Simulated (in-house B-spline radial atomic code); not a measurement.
**Pu⁷⁵⁺: excited configurations**

How much energy does it take to promote electrons of Pu⁷⁵⁺ to other shells? Each configuration is solved by itself and compared with the reference.

Program: in-house B-spline radial atomic code version 1. Level of theory: Dirac-Hartree-Fock, average of configuration, Fermi nucleus, basis-set limit. These are calculated values, not measurements, unless marked.

## Step 1: The atom as given

```
element       : plutonium (Z = 94)
charge        : +75
electrons     : 19
configuration : [Ar] 3d1
Hamiltonian   : Dirac-Coulomb
nucleus       : Fermi, rms radius 5.895 fm
```

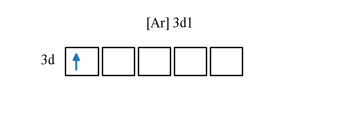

Occupation of the outer shells (arrows by Hund's rule).

The boxes draw the filling by Hund's rule, which heavy ions in jj coupling don't follow; these runs average over all states of the configuration.

Input settings:

```ini
Z = 94
electrons = 19.0
configuration = [Ar] 3d1
hamiltonian = dirac
method = hf
spin_polarised = False
nucleus = fermi
rms_radius = 5.8948
mass_number = 244
atomic_mass = 244.064204401
speed_of_light = 137.035999084
```

From the earlier run of the reference: total energy -22839.272853 hartree. Levels, eight at most:

```csv
orbital,occupation,energy (eV),<r> (bohr)
2s1/2,2,-29580.0,0.05425
2p1/2,2,-28793.5,0.04382
2p3/2,4,-24463.0,0.05401
3s1/2,2,-11537.4,0.1352
3p1/2,2,-11214.3,0.1262
3p3/2,4,-10072.2,0.1419
3d3/2,0.4,-9716.16,0.1207
3d5/2,0.6,-9476.79,0.1253
```

## Step 2: [Ne] 3s2 3p5 3d1 4d1

Settings: those of step 1 with these lines changed.

```diff
@@ -2,3 +2,3 @@
 electrons = 19.0
-configuration = [Ar] 3d1
+configuration = [Ne] 3s2 3p5 3d1 4d1
 hamiltonian = dirac
```

Results of the run (chosen fields of its result record, rounded):

```text
{
  "status": "converged",
  "iterations": 14,
  "energy [hartree]": {"total": -22647.7347803, "kinetic": 29320.2797059, "nuclear": -53869.5691083, "coulomb": 2137.62414203, "exact_exchange": -236.069519918},
  "breit [hartree]": {"gaunt": 37.59495, "retardation": -3.535387, "frequency_dependence": -1.036079},
  "qed [hartree]": {"self_energy": 36.74854, "uehling": -9.51875, "wichmann_kroll": 0.5193692},
  "total_with_corrections [hartree]": -22586.9281938,
  "orbitals [hartree, bohr; first row names the columns]": [
    ["name", "occ", "eps", "<r>"],
    ["1s1/2", 2.0, -4751.8302, 0.013222],
    ["2s1/2", 2.0, -1090.4494, 0.05422],
    ["2p1/2", 2.0, -1061.7245, 0.043821],
    ["2p3/2", 4.0, -902.3445, 0.054014],
    ["3s1/2", 2.0, -425.58601, 0.13496],
    ["3p1/2", 1.6667, -414.26196, 0.12586],
    ["3p3/2", 3.3333, -372.11937, 0.14147],
    ["3d3/2", 0.4, -338.11148, 0.11029],
    ["3d5/2", 0.6, -329.1003, 0.11478],
    ["4d3/2", 0.4, -216.06672, 0.26273],
    ["4d5/2", 0.6, -212.75991, 0.26846]
  ],
  "sum_r [bohr^k]": {"-1": 573.2571, "1": 1.768995, "2": 0.2696049},
  "energy_minus_base [hartree]": 191.538073,
  "energy_minus_base_with_corrections [hartree]": 190.942326
}
```

Run time: 0.73 s. Hardware: 1 thread, shared host.

energy_minus_base is the energy less that of the reference run.

## Step 3: Run with [Ar] 6f1

Settings: those of step 2 with these lines changed.

```diff
@@ -2,3 +2,3 @@
 electrons = 19.0
-configuration = [Ne] 3s2 3p5 3d1 4d1
+configuration = [Ar] 6f1
 hamiltonian = dirac
```

Result record:

```text
{
  "status": "converged",
  "iterations": 7,
  "energy [hartree]": {"total": -22569.4235123, "kinetic": 29290.9074545, "nuclear": -53712.9718662, "coulomb": 2095.26274942, "exact_exchange": -242.62185003},
  "breit [hartree]": {"gaunt": 37.88567, "retardation": -3.549027, "frequency_dependence": -1.06681},
  "qed [hartree]": {"self_energy": 36.84167, "uehling": -9.530437, "wichmann_kroll": 0.5201662},
  "total_with_corrections [hartree]": -22508.2881873,
  "orbitals [hartree, bohr; first row names the columns]": [
    ["name", "occ", "eps", "<r>"],
    ["1s1/2", 2.0, -4754.027, 0.013224],
    ["2s1/2", 2.0, -1093.6015, 0.054217],
    ["2p1/2", 2.0, -1064.8329, 0.043787],
    ["2p3/2", 4.0, -905.51545, 0.053953],
    ["3s1/2", 2.0, -428.44266, 0.13477],
    ["3p1/2", 2.0, -416.7197, 0.12572],
    ["3p3/2", 4.0, -374.4002, 0.1413],
    ["6f5/2", 0.42857, -82.111283, 0.61357],
    ["6f7/2", 0.57143, -81.693696, 0.61737]
  ],
  "sum_r [bohr^k]": {"-1": 571.5913, "1": 2.140181, "2": 0.6284808},
  "energy_minus_base [hartree]": 269.849341,
  "energy_minus_base_with_corrections [hartree]": 269.582333
}
```

Run time: 0.34 s. Hardware: 1 thread, shared host.

## Step 4: [Ne] 3s2 3p5 3d2

Settings: those of step 3 with these lines changed.

```diff
@@ -2,3 +2,3 @@
 electrons = 19.0
-configuration = [Ar] 6f1
+configuration = [Ne] 3s2 3p5 3d2
 hamiltonian = dirac
```

Result record:

```text
{
  "status": "converged",
  "iterations": 7,
  "energy [hartree]": {"total": -22806.3133629, "kinetic": 29480.1654482, "nuclear": -54245.3521725, "coulomb": 2198.83898517, "exact_exchange": -239.965623754},
  "breit [hartree]": {"gaunt": 37.81429, "retardation": -3.573808, "frequency_dependence": -1.037379},
  "qed [hartree]": {"self_energy": 36.73959, "uehling": -9.515622, "wichmann_kroll": 0.5192004},
  "total_with_corrections [hartree]": -22745.3331422,
  "orbitals [hartree, bohr; first row names the columns]": [
    ["name", "occ", "eps", "<r>"],
    ["1s1/2", 2.0, -4747.7735, 0.013222],
    ["2s1/2", 2.0, -1086.6165, 0.054243],
    ["2p1/2", 2.0, -1057.816, 0.043841],
    ["2p3/2", 4.0, -898.54423, 0.054051],
    ["3s1/2", 2.0, -423.31447, 0.13529],
    ["3p1/2", 1.6667, -411.89235, 0.1262],
    ["3p3/2", 3.3333, -370.00583, 0.14188],
    ["3d3/2", 0.8, -356.4487, 0.12076],
    ["3d5/2", 1.2, -347.6859, 0.12539]
  ],
  "sum_r [bohr^k]": {"-1": 577.2547, "1": 1.639743, "2": 0.2129737},
  "energy_minus_base [hartree]": 32.9594905,
  "energy_minus_base_with_corrections [hartree]": 32.5373778
}
```

Run time: 0.38 s. Hardware: 1 thread, shared host.

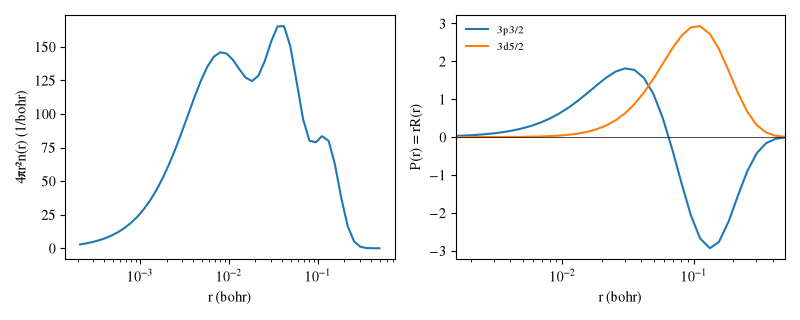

Radial density (left) and the radial functions of 3p3/2, 3d5/2 (right).

Clear maxima of the radial density (full grid of the record): 0.0080, 0.042, 0.11 bohr.

X-ray form factor of the spherical density:

```
sinθ/λ (1/Å)  f (electrons)
           0         19.000
         0.1         18.984
         0.2         18.937
         0.3         18.860
         0.4         18.751
         0.6         18.448
         0.8         18.036
           1         17.527
         1.4         16.279
         1.8         14.832
         2.5         12.209
           4          7.957
           6          5.514
```

## Step 5: Run with [Ar] 6p1

Settings: those of step 4 with these lines changed.

```diff
@@ -2,3 +2,3 @@
 electrons = 19.0
-configuration = [Ne] 3s2 3p5 3d2
+configuration = [Ar] 6p1
 hamiltonian = dirac
```

Result record:

```text
{
  "status": "converged",
  "iterations": 7,
  "energy [hartree]": {"total": -22575.0917597, "kinetic": 29303.4304201, "nuclear": -53730.492096, "coulomb": 2094.71475318, "exact_exchange": -242.74483695},
  "breit [hartree]": {"gaunt": 37.96128, "retardation": -3.56222, "frequency_dependence": -1.070585},
  "qed [hartree]": {"self_energy": 36.85197, "uehling": -9.531408, "wichmann_kroll": 0.5202371},
  "total_with_corrections [hartree]": -22513.8884595,
  "orbitals [hartree, bohr; first row names the columns]": [
    ["name", "occ", "eps", "<r>"],
    ["1s1/2", 2.0, -4753.893, 0.013224],
    ["2s1/2", 2.0, -1093.6263, 0.05422],
    ["2p1/2", 2.0, -1064.8317, 0.04379],
    ["2p3/2", 4.0, -905.54381, 0.053956],
    ["3s1/2", 2.0, -428.53927, 0.13477],
    ["3p1/2", 2.0, -416.81705, 0.12572],
    ["3p3/2", 4.0, -374.49781, 0.14129],
    ["6p1/2", 0.33333, -90.503108, 0.61602],
    ["6p3/2", 0.66667, -86.059836, 0.64864]
  ],
  "sum_r [bohr^k]": {"-1": 571.7777, "1": 2.162211, "2": 0.6550287},
  "energy_minus_base [hartree]": 264.181094,
  "energy_minus_base_with_corrections [hartree]": 263.98206
}
```

Wall time 0.23 s (1 thread, shared host).

## Step 6: [Ar] 6s1

Settings: those of step 5 with these lines changed.

```diff
@@ -2,3 +2,3 @@
 electrons = 19.0
-configuration = [Ar] 6p1
+configuration = [Ar] 6s1
 hamiltonian = dirac
```

Result record:

```text
{
  "status": "converged",
  "iterations": 7,
  "energy [hartree]": {"total": -22579.3640295, "kinetic": 29316.4007856, "nuclear": -53748.1041973, "coulomb": 2095.14006472, "exact_exchange": -242.8006825},
  "breit [hartree]": {"gaunt": 37.94496, "retardation": -3.557436, "frequency_dependence": -1.066106},
  "qed [hartree]": {"self_energy": 36.90503, "uehling": -9.546951, "wichmann_kroll": 0.5210114},
  "total_with_corrections [hartree]": -22518.1294304,
  "orbitals [hartree, bohr; first row names the columns]": [
    ["name", "occ", "eps", "<r>"],
    ["1s1/2", 2.0, -4753.8886, 0.013224],
    ["2s1/2", 2.0, -1093.627, 0.054218],
    ["2p1/2", 2.0, -1064.8122, 0.04379],
    ["2p3/2", 4.0, -905.52253, 0.053956],
    ["3s1/2", 2.0, -428.52637, 0.13476],
    ["3p1/2", 2.0, -416.78192, 0.12572],
    ["3p3/2", 4.0, -374.46235, 0.1413],
    ["6s1/2", 1.0, -91.813174, 0.62002]
  ],
  "sum_r [bohr^k]": {"-1": 571.9654, "1": 2.144455, "2": 0.6282664},
  "energy_minus_base [hartree]": 259.908824,
  "energy_minus_base_with_corrections [hartree]": 259.74109
}
```

Wall time 0.21 s (1 thread, shared host).

## Step 7: Energies above the reference

| net move | configuration | energy above the reference (eV) | with Breit, QED, recoil (eV) | largest <r> (bohr) |
| --- | --- | --- | --- | --- |
| 3p → 3d | [Ne] 3s2 3p5 3d2 | 896.87 | 885.39 | 0.142 |
| 3p → 4d | [Ne] 3s2 3p5 3d1 4d1 | 5212.02 | 5195.81 | 0.268 |
| 3d → 6s | [Ar] 6s1 | 7072.48 | 7067.92 | 0.620 |
| 3d → 6p | [Ar] 6p1 | 7188.73 | 7183.32 | 0.649 |
| 3d → 6f | [Ar] 6f1 | 7342.97 | 7335.71 | 0.617 |

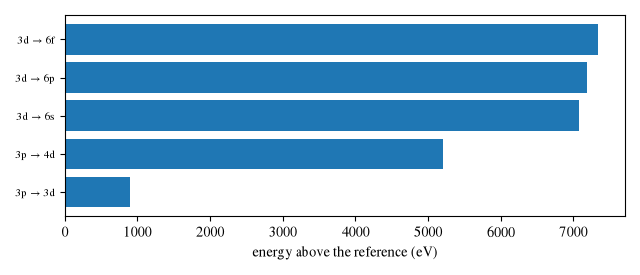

The configurations in order of energy, labelled by the net move of electrons.

Quantum defects of the promoted electron, δ = n − ζ/√(−2ε) with ζ = 76 and ε its orbital energy in hartree:

| promotion | δ |
| --- | --- |
| 3p → 4d | 0.327 |
| 3d → 6s | 0.392 |
| 3d → 6p | 0.256 |
| 3d → 6f | 0.061 |

The lowest of them is 3p → 3d at 896.87 eV and the highest 3d → 6f at 7342.97 eV. Of those tabulated, the defect is largest for 6s (0.39) and least for 6f (0.06). Two partly filled shells share a symmetry and can mix in the average, which may lower the energy, for: 3p → 4d. These are averages over configurations, without correlation, not spectroscopic levels.
